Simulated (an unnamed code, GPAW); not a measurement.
# Accuracy in the optics of Mn3AgP (model structure)

Aim: to see which settings the spectrum of Mn3AgP (model structure) depends on. The structure is a model built here, which may or may not match a known phase. It was built so: All N replaced by P in the Pm-3m structure of Mn3AgN. The cell is first relaxed with the unnamed code.

Calculated with GPAW 26.7.0; DFT, revPBE, plane-wave PAW (GPAW data sets), scalar-relativistic, RPA, optical limit.

**1. The starting structure**

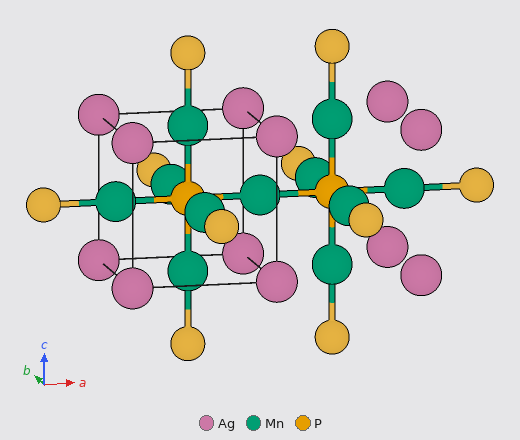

Start, viewed slightly off an axis; silver pink, manganese teal, phosphorus orange. 2×1×1 cells are drawn. Some periodic images of atoms are drawn too.

**2. Relaxation**

Spectra hang on bond lengths, so the cell is first brought to its minimum.

This step: DFT, revPBE, plane-wave PAW, default files, scalar-relativistic, relaxation (unnamed code).

input.yaml

```yaml
crystal:
  lattice:
    - [4.22523744, 0.0, 0.0]
    - [0.0, 4.22523744, 0.0]
    - [0.0, 0.0, 4.22523744]
  atoms:
    - { symbol: Ag, position: [0.0, 0.0, 0.0] }
    - { symbol: Mn, position: [0.5, 0.5, 0.0], spin: 4.0 }
    - { symbol: Mn, position: [0.5, 0.0, 0.5], spin: 4.0 }
    - { symbol: Mn, position: [0.0, 0.5, 0.5], spin: 4.0 }
    - { symbol: P, position: [0.5, 0.5, 0.5] }
magnetization:
  spin_polarized: true
kpoints:
  mp_grid: { grid: [5, 5, 5] }
scf:
  occupations: { method: fermi_dirac, width: 0.05 }
hamiltonian:
  xc: revpbe
output:
  forces: true
  stress: true
  write_density: true
  write_potential: true
  elf: true
  volumetric_format: npy
relax:
  f_tol: 0.02
  max_steps: 50
  cell: {}
```

Command:

```
> dft run input.yaml --threads 1 --pin off --max-ram 4096MiB --backend cpu --events-out ev --progress --plain --runs-dir out
```

Numbers of over 12 decimals in the logs are rounded to 6 here.

Log:

```text
Engine: dft, aarch64-unknown-linux-gnu
Pseudopotentials: kind: paw
Pseudopotential: Ag, paw, valence charge 19, recommended cutoff 420 eV (normal), Ag.paw
Pseudopotential: Mn, paw, valence charge 15, recommended cutoff 420 eV (normal), Mn.paw
Pseudopotential: P, paw, valence charge 5, recommended cutoff 420 eV (normal), P.paw
Functional definition: revPBE
[...]
cell:  # Å, volume = 85.4461 Å³
    - [4.404509, 0, 0]
    - [0, 4.404509, 0]
    - [0, 0, 4.404509]
  atoms:
    - { symbol: Ag, position: [0, 0, 0] }
    - { symbol: Mn, position: [0.500000, 0.500000, 0] }
    - { symbol: Mn, position: [0.500000, 0, 0.500000] }
    - { symbol: Mn, position: [0, 0.500000, 0.500000] }
    - { symbol: P, position: [0.500000, 0.500000, 0.500000] }
[key lines of the parts left out:]
SCF converged after 6 iterations
Magnetization: 9.8616 μB (39.4308 up, 29.5692 down)
Free energy (F): -20059.754458 eV
Fermi energy:    12.352386 eV
P = ⅓ Tr σ = 0.0034 GPa (0.034 kbar)
```

It took 51 s on 1 thread of Arm Neoverse V1, shared host; peak memory 0.41 GiB.

Relaxation path:

```csv
step,energy less that of the first step (eV),largest force component (eV/Å),pressure (GPa),volume (Å³)
1,0.0000,0.0000,14.09,75.43
2,-0.3563,0.0000,3.49,82.12
3,-0.3870,0.0000,0.76,84.59
4,-0.3886,0.0000,0.03,85.37
5*,-0.3930,0.0000,0.07,85.37
6,-0.3930,0.0000,0.00,85.45
7*,-0.3930,0.0000,0.00,85.45
```

Relaxation steps marked * repeat the geometry before them on a plane-wave basis chosen anew for their cell, so energy and pressure can jump there.

The run keeps the 48 symmetry operations that it works with, so distortions that break them were not tested.

```csv
"conventional cell, symmetrised",before,after,change
a (Å),4.225,4.405,+4.2 %
b (Å),4.225,4.405,+4.2 %
c (Å),4.225,4.405,+4.2 %
volume (Å³/atom),15.09,17.09,+13.3 %
```

Final coordinates:

```xyz
5
Lattice="4.4045 0.0000 0.0000 0.0000 4.4045 0.0000 0.0000 0.0000 4.4045" Properties=species:S:1:pos:R:3 pbc="T T T"
Ag    0.0000    0.0000    0.0000
Mn    2.2023    2.2023    0.0000
Mn    2.2023    0.0000    2.2023
Mn    0.0000    2.2023    2.2023
P     2.2023    2.2023    2.2023
```

The relaxation ends with a pressure of 0.00 GPa.

**3. Ground state**

First the ground state: is it a metal or has it a gap?

This step: DFT, revPBE, plane-wave PAW (GPAW data sets), scalar-relativistic, ground state (GPAW 26.7.0).

gs.py

```python
from ase import Atoms
from ase.dft.bandgap import bandgap
from gpaw import GPAW, PW, FermiDirac

atoms = Atoms(['Ag', 'Mn', 'Mn', 'Mn', 'P'],
              cell=[[4.40450886, 0.00000000, 0.00000000],
                    [0.00000000, 4.40450886, 0.00000000],
                    [0.00000000, 0.00000000, 4.40450886]],
              scaled_positions=[[1.00000000, 0.00000000, 0.00000000],
                                [0.50000000, 0.50000000, 0.00000000],
                                [0.50000000, 1.00000000, 0.50000000],
                                [0.00000000, 0.50000000, 0.50000000],
                                [0.50000000, 0.50000000, 0.50000000]],
              pbc=[True, True, True])
atoms.set_initial_magnetic_moments([0.0, 4.0, 4.0, 4.0, 0.0])
atoms.calc = GPAW(mode=PW(400), xc='revPBE', kpts={'size': (5, 5, 5), 'gamma': True},
                  occupations=FermiDirac(0.05), maxiter=150, txt='gs.txt')
print('energy (eV)', atoms.get_potential_energy())
print('Fermi level (eV)', atoms.calc.get_fermi_level())
print('valence electrons', atoms.calc.get_number_of_electrons())
print('gap (eV)', bandgap(atoms.calc, output=None)[0])
print('direct gap (eV)', bandgap(atoms.calc, direct=True, output=None)[0])
print('moments', atoms.get_magnetic_moments().round(3).tolist())
atoms.calc.write('gs.gpw')
```

Command:

```
> OMP_NUM_THREADS=1 python gs.py
```

Log:

```text
__  _  _
 | _ |_)|_||  |
 |__||  | ||/\| - 26.7.0

Versions:
  Python: 3.12.14
  ASE:    3.29.0
  Numpy:  2.5.5
  Scipy:  1.18.1
  Libxc:  7.0.0

Input parameters:
  mode=PW(ecut=400.0),
  kpts=MonkhorstPack(size=(5, 5, 5), gamma=True),
  maxiter=150,
  occupations=Occupations(name='fermi-dirac', width=0.05, fixmagmom=False),
  xc=XC(name='revPBE')

Diagonalizing LCAO Hamiltonian
Converting LCAO to pw mode
[...]
|         40 |        10.360 |     0.000 |        11.422 |     0.000 |
|        ... |               |           |               |           |
|         51 |        21.347 |     0.000 |        21.557 |     0.000 |

No gap
No difference between direct/indirect transitions

--- standard output ---
energy (eV) -34.274307
Fermi level (eV) 6.710992
valence electrons 67.0
gap (eV) 0.0
direct gap (eV) 0.0
moments [0.015, 3.212, 3.212, 3.212, -0.102]
[key lines of the parts left out:]
Converged in 11 steps
Free energy:     -34.283215
dipole moment: (-23.510871, -23.510871, -23.510871)  # |e|*Ang
```

Read-outs, printed or worked out from the files:

```
energy       : -34.27 eV
Fermi energy : 6.711 eV
electrons    : 67
site moments : 0.015, 3.212, 3.212, 3.212, -0.102 μB
```

There are states at the Fermi level within the smearing, so the occupations stay smeared and the carriers get a Drude term.

**4. Bands for the response**

At the fixed density, many empty bands are solved on the mesh of the response, since the spectrum sums over them.

This step: DFT, revPBE, plane-wave PAW (GPAW data sets), scalar-relativistic, bands at fixed density (GPAW 26.7.0).

nscf.py

```python
from ase.dft.bandgap import bandgap
from gpaw import GPAW, FermiDirac

calc = GPAW('gs.gpw').fixed_density(kpts={'size': (8, 8, 8), 'gamma': True}, nbands=70, convergence={'bands': 64},
                                    occupations=FermiDirac(0.05), txt='nscf.txt')
print('gap (eV)', bandgap(calc, output=None)[0])
print('direct gap (eV)', bandgap(calc, direct=True, output=None)[0])
print('top band over the Fermi level (eV)', min(calc.get_eigenvalues(kpt=k)[63] for k in range(len(calc.get_ibz_k_points()))) - calc.get_fermi_level())
calc.write('full.gpw', mode='all')
```

Command:

```
> OMP_NUM_THREADS=1 python nscf.py
```

Log:

```text
Diagonalizing LCAO Hamiltonian
Converting LCAO to pw mode
convergence criteria:
- Maximum integral of absolute [eigenst]ate change: 4e-08 eV^2 / valence electron
maximum number of iterations: 150

SCF iterations
|iter     |      energy | eigst |  dens |  magmom |
|iter:   1||             | +2.37 |       |  +9.8224|
|iter:   2||             | +1.26 |       |  +9.8224|
|iter:   3||             | +0.25 |       |  +9.8224|
[...]
|iter:  14||             | -6.92 |       |  +9.8224|
|iter:  15||             | -7.36 |       |  +9.8224|
|iter:  16||             | -7.75c|       |  +9.8224|
SCF steps: 16
  __  _  _
 | _ |_)|_||  |
 |__||  | ||/\| - 26.7.0

Versions:
  Python: 3.12.14
  ASE:    3.29.0
  Numpy:  2.5.5
  Scipy:  1.18.1
  Libxc:  7.0.0

Input parameters:
  mode=PW(ecut=400.0),
  convergence={'bands': 64},
  gpts=array([21, 21, 21]),
  kpts=MonkhorstPack(size=(8, 8, 8), gamma=True),
  maxiter=150,
  nbands=70,
  occupations=Occupations(name='fermi-dirac', width=0.05, fixmagmom=False),
  parallel={},
  xc=XC(name='revPBE')

--- standard output ---
gap (eV) 0.0
direct gap (eV) 0.0
top band over the Fermi level (eV) 19.500790
```

**5. Dielectric function, RPA**

Transitions between filled and empty bands, summed over the zone, give the optical response, so mesh, band count and broadening shape it.

The induced potential is part of this response.

This step: DFT, revPBE, plane-wave PAW (GPAW data sets), scalar-relativistic, RPA, optical limit (GPAW 26.7.0).

df.py

```python
from gpaw.response.df import DielectricFunction

df = DielectricFunction('full.gpw', frequencies={'type': 'nonlinear', 'domega0': 0.03, 'omega2': 8},
                        ecut=30,
                        eta=0.05,
                        nbands=64,
                        rate=0.1,
                        txt='df.txt')
for direction in ['x']:
    df.get_dielectric_function(xc='RPA', direction=direction, filename=f'df_{direction}.csv')
```

Command:

```
> OMP_NUM_THREADS=1 python df.py
```

Log:

```text
Using integrator: PointIntegrator
NonLinearFrequencyDescriptor(from 0.000 to 104.051 eV, 544 points)
Nonperiodic BCs:  [False False False]
Using integrator: PointIntegrator
NonLinearFrequencyDescriptor(from 0.000 to 104.051 eV, 544 points)
Nonperiodic BCs:  [False False False]
Using integrator: PointIntegrator

Calculating chi0 body with:
    Ground state adapter containing:
    Number of spins: 2
    Number of kpoints: 512
    Number of irreducible kpoints: 35
    Number of completely occupied states: 25
    Number of partially occupied states: 40

[...]
Integral kind: spectral function wings

Calculating drude chi0 with:
    Number of frequency points:544
    Plasma frequency decay rate: 0.1 eV

    Ground state adapter containing:
    Number of spins: 2
    Number of kpoints: 512
    Number of irreducible kpoints: 35
    Number of completely occupied states: 25
    Number of partially occupied states: 40

Symmetries of q_c:
    Direct symmetries (Uq -> q): 48
    Indirect symmetries (TUq -> q): 0
In total 48 allowed symmetries.

35 groups of equivalent kpoints. 93.1640625% reduction.

Integral kind: intraband
Plasma frequency:
[[2.59+0.j 0.  -0.j 0.  +0.j]
 [0.  -0.j 2.59+0.j 0.  +0.j]
 [0.  +0.j 0.  +0.j 2.59+0.j]]
```

The Im ε, E ∥ x has structure finer than the step of the table below, so its rows give means over 1 eV, whole bins alone (the curve runs from 0.305 to 19.4 eV). Peaks (eV: height): 0.7: 46.4.

Sum at mesh points, not converged in k. The Im ε, E ∥ x by photon energy; means over each step:

```csv
photon energy (eV),"Im ε, E ∥ x"
1,28.3
2,11.9
3,9.37
4,8.33
5,7.67
6,5.35
7,3.62
8,3.43
9,2.73
10,1.62
11,1.22
12,0.998
13,0.895
14,0.869
15,0.820
16,0.748
17,0.711
18,0.631
```

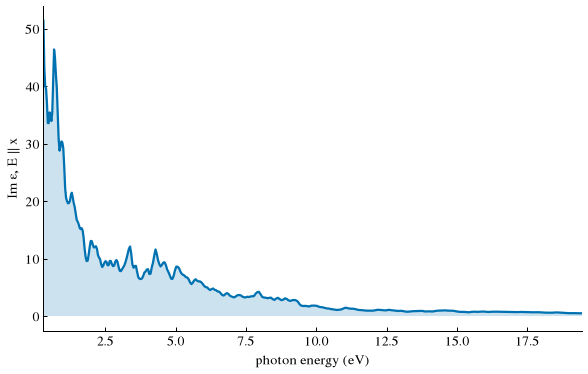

Im ε, E ∥ x, plotted against photon energy.

**6. Broadening, 0.5 eV**

Only the lines' width or shape changes, not the transitions.

Edit df.py of step 5 so:

```diff
@@ -4,3 +4,3 @@
                         ecut=30,
-                        eta=0.05,
+                        eta=0.5,
                         nbands=64,
```

Command:

```
> OMP_NUM_THREADS=1 python df.py
```

Log:

```text
Using integrator: PointIntegrator
NonLinearFrequencyDescriptor(from 0.000 to 104.051 eV, 544 points)
Nonperiodic BCs:  [False False False]
Using integrator: PointIntegrator
NonLinearFrequencyDescriptor(from 0.000 to 104.051 eV, 544 points)
Nonperiodic BCs:  [False False False]
Using integrator: PointIntegrator

Calculating chi0 body with:
    Ground state adapter containing:
    Number of spins: 2
    Number of kpoints: 512
    Number of irreducible kpoints: 35
    Number of completely occupied states: 25
    Number of partially occupied states: 40

[...]
Integral kind: spectral function wings

Calculating drude chi0 with:
    Number of frequency points:544
    Plasma frequency decay rate: 0.1 eV

    Ground state adapter containing:
    Number of spins: 2
    Number of kpoints: 512
    Number of irreducible kpoints: 35
    Number of completely occupied states: 25
    Number of partially occupied states: 40

Symmetries of q_c:
    Direct symmetries (Uq -> q): 48
    Indirect symmetries (TUq -> q): 0
In total 48 allowed symmetries.

35 groups of equivalent kpoints. 93.1640625% reduction.

Integral kind: intraband
Plasma frequency:
[[2.59+0.j 0.  -0.j 0.  +0.j]
 [0.  -0.j 2.59+0.j 0.  +0.j]
 [0.  +0.j 0.  +0.j 2.59+0.j]]
```

The Im ε has structure finer than the step of the table below, so its rows give means over 1 eV, whole bins alone (the curve runs from 0.305 to 19.4 eV). Peaks (eV: height): base run 0.7: 46.4.

The runs together. The Im ε by photon energy; means over each step:

```csv
photon energy (eV),base run,"broadening, 0.5 eV"
1,28.3,17.4
2,11.9,11.1
3,9.37,8.64
4,8.33,7.79
5,7.67,6.88
6,5.35,5.20
7,3.62,3.86
8,3.43,3.29
9,2.73,2.61
10,1.62,1.82
11,1.22,1.37
12,0.998,1.13
13,0.895,0.983
14,0.869,0.908
15,0.820,0.842
16,0.748,0.764
17,0.711,0.712
18,0.631,0.636
```

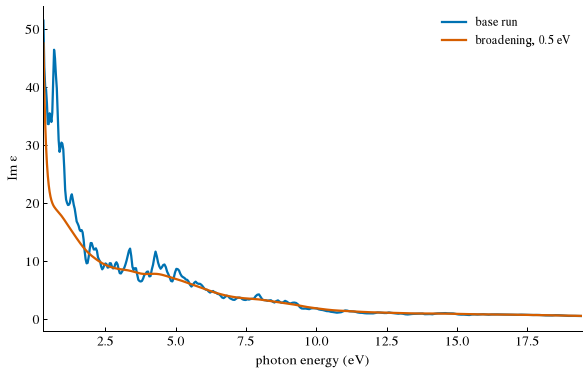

Im ε against photon energy.

**7. Fewer bands**

Transitions reach only as high as the empty bands summed, and the bands left out also lower the static response.

Edit df.py of step 6 so:

```diff
@@ -4,4 +4,4 @@
                         ecut=30,
-                        eta=0.5,
-                        nbands=64,
+                        eta=0.05,
+                        nbands=44,
                         rate=0.1,
```

Command:

```
> OMP_NUM_THREADS=1 python df.py
```

Log:

```text
Using integrator: PointIntegrator
NonLinearFrequencyDescriptor(from 0.000 to 90.926 eV, 532 points)
Nonperiodic BCs:  [False False False]
Using integrator: PointIntegrator
NonLinearFrequencyDescriptor(from 0.000 to 90.926 eV, 532 points)
Nonperiodic BCs:  [False False False]
Using integrator: PointIntegrator

Calculating chi0 body with:
    Ground state adapter containing:
    Number of spins: 2
    Number of kpoints: 512
    Number of irreducible kpoints: 35
    Number of completely occupied states: 25
    Number of partially occupied states: 40

[...]
Integral kind: spectral function wings

Calculating drude chi0 with:
    Number of frequency points:532
    Plasma frequency decay rate: 0.1 eV

    Ground state adapter containing:
    Number of spins: 2
    Number of kpoints: 512
    Number of irreducible kpoints: 35
    Number of completely occupied states: 25
    Number of partially occupied states: 40

Symmetries of q_c:
    Direct symmetries (Uq -> q): 48
    Indirect symmetries (TUq -> q): 0
In total 48 allowed symmetries.

35 groups of equivalent kpoints. 93.1640625% reduction.

Integral kind: intraband
Plasma frequency:
[[2.59+0.j 0.  -0.j 0.  +0.j]
 [0.  -0.j 2.59+0.j 0.  +0.j]
 [0.  +0.j 0.  +0.j 2.59+0.j]]
```

The runs together. Table of Im ε by photon energy; read off at these points:

```csv
photon energy (eV),base run,fewer bands
0.7,45.6,45.6
1.0,29.5,29.5
2.0,13.1,13.0
3.0,8.17,8.11
3.4,11.6,11.6
4.0,8.12,8.09
4.3,11.4,11.3
5.0,8.23,8.16
6.0,5.37,5.35
7.0,3.39,3.10
8.0,3.96,2.98
9.0,2.80,-
10.0,1.79,-
11.0,1.38,-
12.0,0.931,-
13.0,0.917,-
14.0,0.815,-
15.0,0.798,-
16.0,0.755,-
17.0,0.698,-
18.0,0.635,-
19.0,0.503,-
```

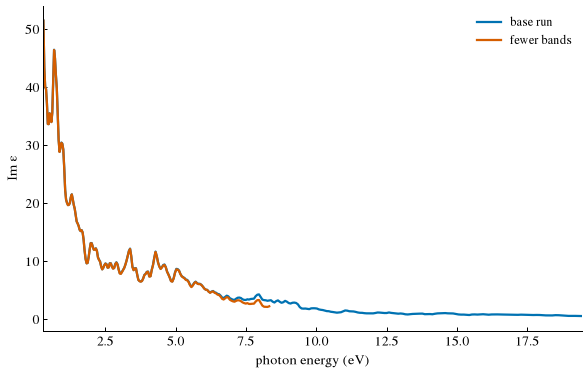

Im ε, plotted against photon energy.

The Im ε (base run) has a distinct peak at 0.683 eV. 

**8. Results**

In words: The carriers' damping of 0.1 eV is typed, not computed; it shapes the response at the lowest energies. The magnetic state comes from one start and need not be the lowest. The curves end at 19 eV, about where the summed bands run out. The cell grew by 13 % in the relaxation, which can come from the guessed start or, where layers or molecules are weakly bound, from the missing dispersion term; a larger cell lowers ε. In this version of GPAW the matrix elements of the optical limit are incomplete, which can lower ε − 1 by up to a tenth where first-row anions or d states rule, and shift it by more in d metals. GPAW's carrier term has the form −ωp²/(ω + i·rate)², which damps like twice the rate and fails at low energy, so the curves leave the lowest energies out. In the base run the sum runs over mesh points 0.18 Å⁻¹ apart with no interpolation, so peaks are partly noise of the mesh, and the Drude plasma energy, a sum over the Fermi surface, isn't converged.

[Machine, clock and banner lines and Python warnings are left out of the logs.]

[Logs are printed without paths, hosts, clocks, repeated set-up lines and the standing remarks that a program may print on its own settings, such as how far it seeks lower states.]

[Hosts, paths, dates, database ids (printed as entryN), source tags and the programs' standing remarks are cut or masked in the printed files.]
